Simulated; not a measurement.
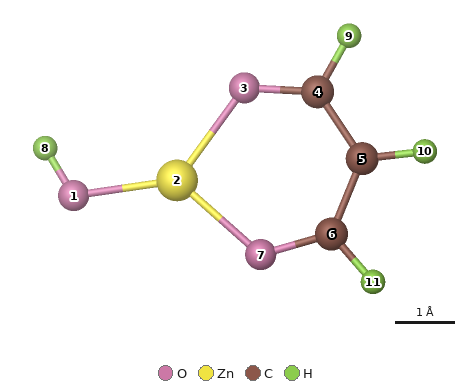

The starting structure (ball-and-stick view, seen on its broad side; atoms are numbered from 1 in the order of the input). Sticks mark near contacts.

# Molecular dynamics, with input and output: C3H4O3Zn (part 1 of 2)

C3H4O3Zn, computed with RKS r2SCAN/def2-SVP.

The geometry comes from this level: PBE0-D4/def2-TZVP. Figures and captions count atoms from 1; the log counts them from 0 in places.

Input file
```yaml
crystal:
  periodic: [false, false, false]
  atoms:
    - {symbol: O, position_ang: [-0.614732, -3.293157, 0.534151]}
    - {symbol: Zn, position_ang: [-0.291644, -1.553252, 0.238020]}
    - {symbol: O, position_ang: [0.170166, -0.049725, 1.395135]}
    - {symbol: C, position_ang: [0.354183, 1.115709, 0.946521]}
    - {symbol: C, position_ang: [0.270916, 1.537234, -0.377708]}
    - {symbol: C, position_ang: [-0.040215, 0.702145, -1.447167]}
    - {symbol: O, position_ang: [-0.292076, -0.534326, -1.410210]}
    - {symbol: H, position_ang: [-0.551611, -3.540193, 1.458125]}
    - {symbol: H, position_ang: [0.608701, 1.875820, 1.696977]}
    - {symbol: H, position_ang: [0.460292, 2.580976, -0.589019]}
    - {symbol: H, position_ang: [-0.073990, 1.158779, -2.444834]}
basis:
  gaussian: {orbitals: def2-SVP}
hamiltonian: {xc: {name: r2SCAN}}
md: {timestep: 1 fs, n_steps: 20, ensemble: nvt_langevin, temperature: 300, initial_velocities: maxwell_boltzmann, friction: 0.01, seed: 878}
```

Launched with:
```bash
dft run in.yaml --threads 4 --pin off --events-out ev --progress --plain --max-ram 11315MiB
```

What the program printed
```
Functional definition: r2SCAN
  name "r2SCAN"
  cite "Furness, Kaplan, Ning, Perdew & Sun, J. Phys. Chem. Lett. 11, 8208 (2020) doi:10.1021/acs.jpclett.0c02405"
  cite "Furness, Kaplan, Ning, Perdew & Sun, J. Phys. Chem. Lett. 11, 9248 (2020) doi:10.1021/acs.jpclett.0c03077"
  parent r2scan
  parameter k0 = 0.174
  parameter k1 = 0.065
  parameter a1 = 4.9479
  exchange = r2scan_x(k0 = k0, k1 = k1, a1 = a1)
  correlation = r2scan_c
1493 factors; their error is unknown
mean field evaluation 1: about -57704.9687 eV, gradient 8.7e1 eV
mean field evaluation 2: about -57638.6484 eV, gradient 1.9e2 eV
mean field evaluation 4: about -57718.6627 eV, gradient 1.6e1 eV
mean field evaluation 8: about -57719.1431 eV, gradient 5.4e-1 eV
mean field evaluation 16: about -57719.0712 eV, gradient 3.6e-3 eV
mean field -57719.07118124 eV, -2121.1367425190 hartree, gradient 1.7e-5 eV, S^2 0.000000; 0 other end points of the search recorded, 0 dependent functions left out
the calculation of the forces begins
reference -57719.07119897 eV, -2121.1367431706 hartree; 38, 38 occupied and 97, 97 virtual orbitals, 1493 factors
md step     0: t =     0.00 fs  T =   272.7 K  F+E_penalty+E_count = -57719.07118124 eV  E_kin = 0.387780 eV  (34 SCF iters)
these checks for a lower state are left out or cut short: starts, cluster_reference, orbital_swaps, neighbouring_geometries, increment
1493 factors; their error is unknown
mean field -57719.04772906 eV, -2121.1358806673 hartree, gradient 2.3e-5 eV, S^2 0.000000; 0 other end points of the search recorded, 0 dependent functions left out
[... from here on the field's lines of each further geometry are left out, up to the last ...]
md step     1: t =     1.00 fs  T =   257.2 K  F+E_penalty+E_count = -57719.04772906 eV  E_kin = 0.365771 eV  (35 SCF iters)
md step     2: t =     2.00 fs  T =   251.6 K  F+E_penalty+E_count = -57719.02242229 eV  E_kin = 0.357770 eV  (34 SCF iters)
md step     3: t =     3.00 fs  T =   248.3 K  F+E_penalty+E_count = -57719.01214719 eV  E_kin = 0.352988 eV  (34 SCF iters)
md step     4: t =     4.00 fs  T =   232.1 K  F+E_penalty+E_count = -57718.99264180 eV  E_kin = 0.330045 eV  (35 SCF iters)
md step     5: t =     5.00 fs  T =   215.7 K  F+E_penalty+E_count = -57718.95563333 eV  E_kin = 0.306654 eV  (35 SCF iters)
md step     6: t =     6.00 fs  T =   184.5 K  F+E_penalty+E_count = -57718.91708135 eV  E_kin = 0.262294 eV  (35 SCF iters)
md step     7: t =     7.00 fs  T =   164.3 K  F+E_penalty+E_count = -57718.89832272 eV  E_kin = 0.233666 eV  (35 SCF iters)
md step     8: t =     8.00 fs  T =   169.9 K  F+E_penalty+E_count = -57718.90336696 eV  E_kin = 0.241628 eV  (35 SCF iters)
md step     9: t =     9.00 fs  T =   167.2 K  F+E_penalty+E_count = -57718.90109677 eV  E_kin = 0.237751 eV  (34 SCF iters)
md step    10: t =    10.00 fs  T =   162.4 K  F+E_penalty+E_count = -57718.88267380 eV  E_kin = 0.230868 eV  (34 SCF iters)
md step    11: t =    11.00 fs  T =   142.3 K  F+E_penalty+E_count = -57718.88117796 eV  E_kin = 0.202366 eV  (35 SCF iters)
md step    12: t =    12.00 fs  T =   152.0 K  F+E_penalty+E_count = -57718.90398890 eV  E_kin = 0.216115 eV  (36 SCF iters)
md step    13: t =    13.00 fs  T =   160.3 K  F+E_penalty+E_count = -57718.90353001 eV  E_kin = 0.227927 eV  (35 SCF iters)
md step    14: t =    14.00 fs  T =   163.1 K  F+E_penalty+E_count = -57718.87733741 eV  E_kin = 0.231942 eV  (35 SCF iters)
md step    15: t =    15.00 fs  T =   149.3 K  F+E_penalty+E_count = -57718.86365731 eV  E_kin = 0.212277 eV  (34 SCF iters)
md step    16: t =    16.00 fs  T =   163.9 K  F+E_penalty+E_count = -57718.88783242 eV  E_kin = 0.233096 eV  (35 SCF iters)
md step    17: t =    17.00 fs  T =   180.2 K  F+E_penalty+E_count = -57718.92624314 eV  E_kin = 0.256162 eV  (36 SCF iters)
md step    18: t =    18.00 fs  T =   204.2 K  F+E_penalty+E_count = -57718.92960461 eV  E_kin = 0.290281 eV  (35 SCF iters)
md step    19: t =    19.00 fs  T =   200.7 K  F+E_penalty+E_count = -57718.90324802 eV  E_kin = 0.285402 eV  (36 SCF iters)
the calculation of the forces begins
reference -57718.91034512 eV, -2121.1308319007 hartree; 38, 38 occupied and 97, 97 virtual orbitals, 1493 factors
1493 factors; their error is unknown
mean field evaluation 192: about -57714.7735 eV, gradient 4.3e1 eV
mean field -57718.91032744 eV, -2121.1308312509 hartree, gradient 2.5e-5 eV, S^2 0.000000; 1 other end points of the search recorded, 0 dependent functions left out
the calculation of the forces begins
reference -57718.91034512 eV, -2121.1308319007 hartree; 38, 38 occupied and 97, 97 virtual orbitals, 1493 factors
md step    20: t =    20.00 fs  T =   211.2 K  F+E_penalty+E_count = -57718.91032744 eV  E_kin = 0.300239 eV  (36 SCF iters)
```

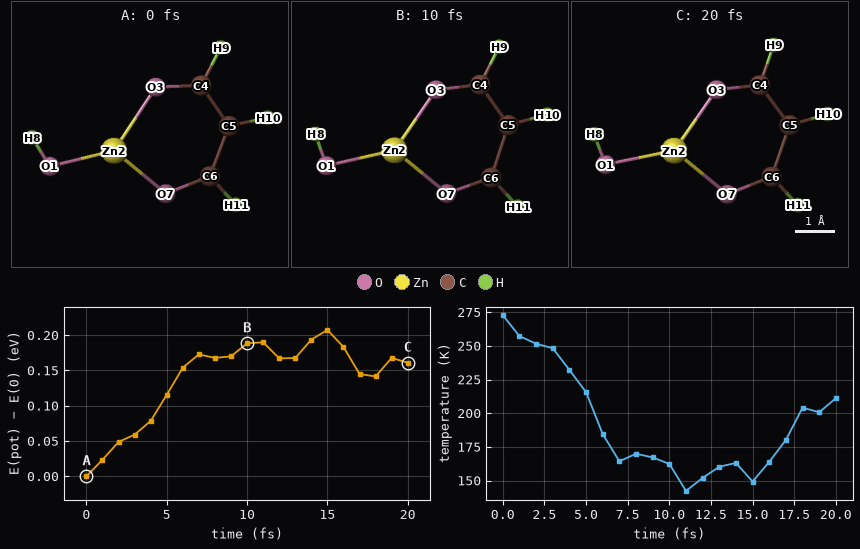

Frames of the molecular dynamics (ball-and-stick, seen at a tilt) above the curves, on which the letters mark them. The trajectory kept here has 21 frames over 20 fs. The temperature starts at 273 K, ranges from 142 to 273 K and averages 172 K over the second half. The potential energy ends 0.161 eV above its first value. After an unweighted best fit of the last frame on the first, the root-mean-square displacement is 0.10 Å, and O3 has moved furthest (0.18 Å).

```
Total energy: -57718.91034512 eV, -2121.1308319007 hartree
Atom 0 at    -0.707196    -3.320907     0.570989 Å, force     0.031279     1.484745    -2.389498 eV/Å
Atom 1 at    -0.229550    -1.565392     0.242451 Å, force    -0.433922    -0.953595    -0.490133 eV/Å
Atom 2 at     0.217893    -0.076578     1.346261 Å, force    -0.056740    -0.012252     0.025884 eV/Å
Atom 3 at     0.237565     1.130775     0.950683 Å, force    -0.092104    -0.126789    -0.746425 eV/Å
Atom 4 at     0.156531     1.609794    -0.386756 Å, force     0.039199     0.160761     0.876677 eV/Å
Atom 5 at    -0.060315     0.758263    -1.482660 Å, force    -0.079487    -0.826463     0.356351 eV/Å
Atom 6 at    -0.258137    -0.506844    -1.446975 Å, force     0.199788     0.478874     0.255804 eV/Å
Atom 7 at    -0.552264    -3.431600     1.479805 Å, force     0.316362    -0.482615     2.264817 eV/Å
Atom 8 at     0.319621     1.828504     1.785265 Å, force     0.170025     0.748853     0.143698 eV/Å
Atom 9 at     0.240007     2.704898    -0.546682 Å, force    -0.034272    -0.610012     0.015421 eV/Å
Atom 10 at    -0.072992     1.211557    -2.483058 Å, force    -0.060128     0.138492    -0.312597 eV/Å
Dipole moment:     0.219968     0.812092     0.152883 e Å
```

Trajectory as extended XYZ (Å, eV, eV/Å), 21 frames, from step=0 to step=20
```
11
Properties=species:S:1:pos:R:3:forces:R:3 step=0 time_fs=0.0 energy=-57719.07118 temperature=272.7
O    -0.6147   -3.2932    0.5342   -0.0048   0.2426  -0.4340
Zn   -0.2916   -1.5533    0.2380   -0.0394  -0.2462   0.0898
O     0.1702   -0.0497    1.3951   -0.0873  -0.5077   0.1450
C     0.3542    1.1157    0.9465    0.0340   0.0773   0.1395
C     0.2709    1.5372   -0.3777    0.0250   0.1378  -0.0279
C    -0.0402    0.7021   -1.4472   -0.0156   0.0264  -0.1645
O    -0.2921   -0.5343   -1.4102   -0.1026  -0.5440   0.0796
H    -0.5516   -3.5402    1.4581    0.0377  -0.0282   0.3441
H     0.6087    1.8758    1.6970    0.0959   0.2890   0.2781
H     0.4603    2.5810   -0.5890    0.0679   0.3761  -0.0788
H    -0.0740    1.1588   -2.4448   -0.0110   0.1770  -0.3707
11
Properties=species:S:1:pos:R:3:forces:R:3 step=1 time_fs=1.0 energy=-57719.04773 temperature=257.2
O    -0.6225   -3.2991    0.5376   -0.0336   0.7171  -1.5250
Zn   -0.2882   -1.5523    0.2386   -0.0947  -0.4484   0.0650
O     0.1722   -0.0533    1.3882   -0.0909  -0.4433   0.3359
C     0.3447    1.1161    0.9484    0.2208   0.3590   0.3478
C     0.2675    1.5360   -0.3721   -0.1003  -0.0062  -0.4731
C    -0.0406    0.7052   -1.4542    0.0629  -0.0285   0.2592
O    -0.2901   -0.5316   -1.4091   -0.1178  -0.5150  -0.0294
H    -0.5579   -3.5233    1.4477    0.1079  -0.3284   1.4250
H     0.6030    1.8989    1.6946   -0.0385  -0.1148   0.0861
H     0.4561    2.5742   -0.5846    0.0989   0.5886  -0.0894
H    -0.0681    1.1569   -2.4523   -0.0146   0.2199  -0.4021
11
Properties=species:S:1:pos:R:3:forces:R:3 step=2 time_fs=2.0 energy=-57719.02242 temperature=251.6
O    -0.6302   -3.3049    0.5400   -0.0072   0.9032  -1.6990
Zn   -0.2849   -1.5512    0.2389   -0.1473  -0.6380   0.0398
O     0.1743   -0.0574    1.3813   -0.0860  -0.3567   0.5107
C     0.3358    1.1164    0.9501    0.3615   0.5892   0.5343
C     0.2639    1.5352   -0.3667   -0.1955  -0.0779  -0.9263
C    -0.0410    0.7089   -1.4617    0.1203  -0.1243   0.6173
O    -0.2881   -0.5292   -1.4083   -0.1214  -0.4293  -0.1412
H    -0.5622   -3.5087    1.4523    0.1191  -0.3631   1.5873
H     0.5935    1.9204    1.6936   -0.1446  -0.4772  -0.0756
H     0.4529    2.5695   -0.5809    0.1145   0.7323  -0.0836
H    -0.0639    1.1550   -2.4626   -0.0133   0.2417  -0.3638
11
Properties=species:S:1:pos:R:3:forces:R:3 step=3 time_fs=3.0 energy=-57719.01215 temperature=248.3
O    -0.6374   -3.3103    0.5417    0.0880   0.8418  -0.8820
Zn   -0.2816   -1.5502    0.2393   -0.1966  -0.8047   0.0055
O     0.1760   -0.0619    1.3740   -0.0743  -0.2560   0.6714
C     0.3273    1.1167    0.9519    0.4468   0.7060   0.6431
C     0.2599    1.5342   -0.3621   -0.2403   0.0274  -1.3176
C    -0.0416    0.7129   -1.4689    0.1593  -0.2182   0.8712
O    -0.2863   -0.5267   -1.4081   -0.1197  -0.3348  -0.2488
H    -0.5645   -3.4945    1.4728    0.0561  -0.1799   0.7589
H     0.5810    1.9364    1.6942   -0.2109  -0.7353  -0.1789
H     0.4483    2.5692   -0.5771    0.1037   0.7238  -0.0557
H    -0.0607    1.1555   -2.4738   -0.0120   0.2300  -0.2670
11
Properties=species:S:1:pos:R:3:forces:R:3 step=4 time_fs=4.0 energy=-57718.99264 temperature=232.1
O    -0.6444   -3.3157    0.5428    0.2118   0.7378   0.2758
Zn   -0.2788   -1.5495    0.2399   -0.2430  -0.9502  -0.0370
O     0.1776   -0.0662    1.3664   -0.0579  -0.1397   0.8131
C     0.3194    1.1178    0.9537    0.4702   0.6472   0.6305
C     0.2556    1.5334   -0.3586   -0.2470   0.3039  -1.6164
C    -0.0429    0.7170   -1.4747    0.1975  -0.2744   0.8967
O    -0.2850   -0.5241   -1.4090   -0.1153  -0.2271  -0.3335
H    -0.5666   -3.4809    1.5007   -0.0391   0.0271  -0.4104
H     0.5667    1.9448    1.6936   -0.2265  -0.8334  -0.1736
H     0.4418    2.5740   -0.5726    0.0684   0.5596  -0.0138
H    -0.0556    1.1596   -2.4875   -0.0191   0.1493  -0.0314
11
Properties=species:S:1:pos:R:3:forces:R:3 step=5 time_fs=5.0 energy=-57718.95563 temperature=215.7
O    -0.6509   -3.3214    0.5442    0.3218   0.7174   1.2088
Zn   -0.2764   -1.5491    0.2407   -0.2861  -1.0793  -0.0798
O     0.1795   -0.0699    1.3589   -0.0477  -0.0526   0.9339
C     0.3120    1.1196    0.9551    0.4339   0.3949   0.4134
C     0.2509    1.5336   -0.3563   -0.2464   0.6441  -1.8410
C    -0.0457    0.7210   -1.4799    0.2596  -0.2926   0.8678
O    -0.2846   -0.5216   -1.4106   -0.1162  -0.1353  -0.3916
H    -0.5686   -3.4676    1.5271   -0.1216   0.1456  -1.3549
H     0.5517    1.9427    1.6883   -0.1782  -0.6987   0.0118
H     0.4335    2.5836   -0.5671    0.0188   0.2909   0.0289
H    -0.0500    1.1640   -2.5007   -0.0378   0.0657   0.2027
11
Properties=species:S:1:pos:R:3:forces:R:3 step=6 time_fs=6.0 energy=-57718.91708 temperature=184.5
O    -0.6565   -3.3262    0.5465    0.3977   0.7938   1.6629
Zn   -0.2738   -1.5489    0.2413   -0.3242  -1.1849  -0.1204
O     0.1816   -0.0731    1.3525   -0.0455   0.0049   1.0230
C     0.3047    1.1215    0.9564    0.3645   0.0026   0.0749
C     0.2456    1.5344   -0.3546   -0.2274   1.0729  -2.0305
C    -0.0489    0.7244   -1.4851    0.3259  -0.2901   0.9134
O    -0.2841   -0.5192   -1.4124   -0.1200  -0.0760  -0.4363
H    -0.5689   -3.4526    1.5441   -0.1721   0.1526  -1.8139
H     0.5366    1.9328    1.6821   -0.0915  -0.3936   0.3101
H     0.4250    2.5981   -0.5600   -0.0497  -0.1032   0.0753
H    -0.0453    1.1669   -2.5110   -0.0577   0.0210   0.3416
```

Timing: the run behind this (11 atoms in its input) took 85 s on 4 threads of Arm Neoverse V1. The host was shared with other jobs. The program was a development build.
